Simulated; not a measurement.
# Phonon dispersion of RbBr

RbBr in the cubic space group Fm3̄m; a = 6.926 Å. The plot shows phonons computed with r²SCAN by linear response on a 4 × 4 × 4 mesh of wavevectors (a plane-wave cutoff of 500 eV and 8 × 8 × 8 k-points), at the computed lattice constants. The density of states is smoothed a little.

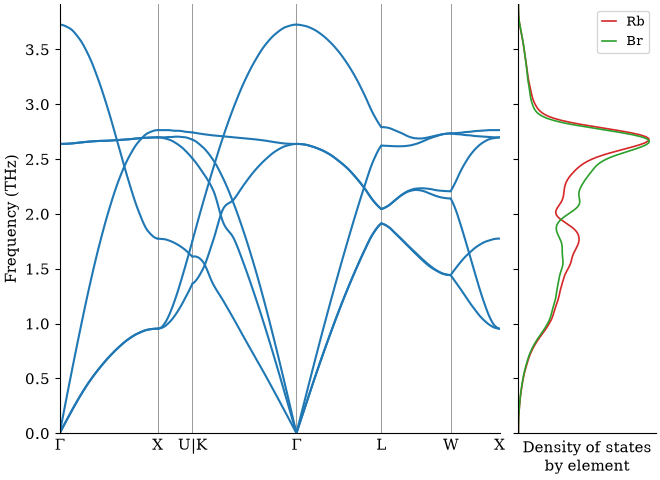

Half of the modes lie below 2.22 THz, and the density of states is highest near 2.67 THz. Along Γ–X, for example, the two lowest branches coincide: they are the transverse acoustic pair, which reaches 0.95 THz at X. With these modes the heat capacity at 300 K is 99 % of the Dulong–Petit value. The LO–TO splitting is included. It puts the highest mode at Γ, approached from X, at 3.73 THz; without it all modes there would lie at 2.64 THz or below.

| point | frequencies (THz) |
| --- | --- |
| Γ | 0.00 (3×), 2.64 (2×), 3.73 |
| X | 0.95 (2×), 1.77, 2.70 (2×), 2.76 |
| U, K | 1.36, 1.61, 1.75, 2.51, 2.68, 2.74 |
| L | 1.91 (2×), 2.04 (2×), 2.62, 2.79 |
| W | 1.44 (2×), 2.14, 2.21, 2.73 (2×) |

Cost of the run (DFPT phonons, r2SCAN, RbBr, 2 atoms, k-mesh 8×8×8, cutoff 500 eV, q-mesh 4×4×4): 8.8 min of wall time on 4 threads of Arm Neoverse V2, shared host.
